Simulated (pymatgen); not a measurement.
# Replacing Mo by W in HgMo₆S₈: what the powder lines tell

HgMo₆S₈ (space group R3̄, No. 148), with a = 9.553 Å and c = 10.813 Å (computed by DFT). Kinematic patterns for Cu Kα radiation (1.5418 Å), with 10 %, 20 % and 50 % of the Mo atoms replaced at random by W. Each pattern is scaled to its strongest line.

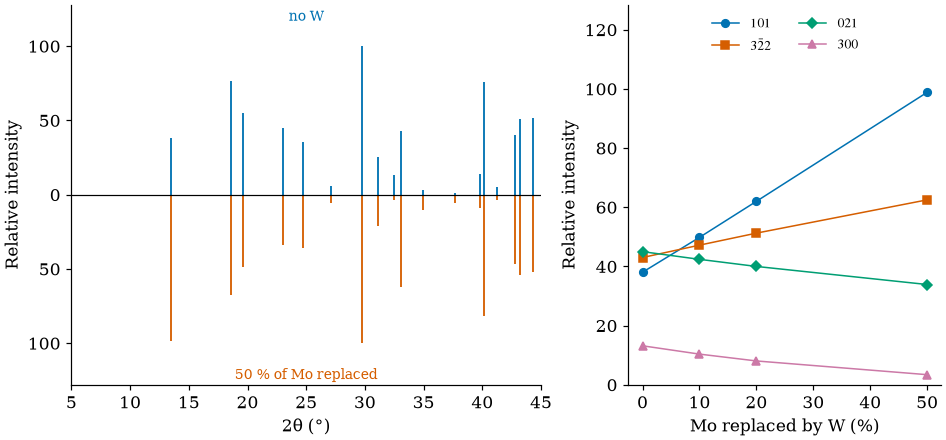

(101) at 13.47° changes most, from 38 % of the strongest line to 99 %. W has 74 electrons, Mo 42, so the site scatters X-rays more strongly, and lines in which it adds to or cancels the other atoms grow or fade. The cell was kept fixed, so the lines stay where they are; in a real solid solution the lattice constants would change too and shift them. The structure is taken as given: this run doesn't tell whether it is the form that the compound takes at room conditions.

Measured cost of the runs behind these results (pymatgen, X-ray powder pattern, HgMo6S8): 4 runs, 2.8 to 2.9 s each, on 1 thread of Arm Neoverse N1, shared host.
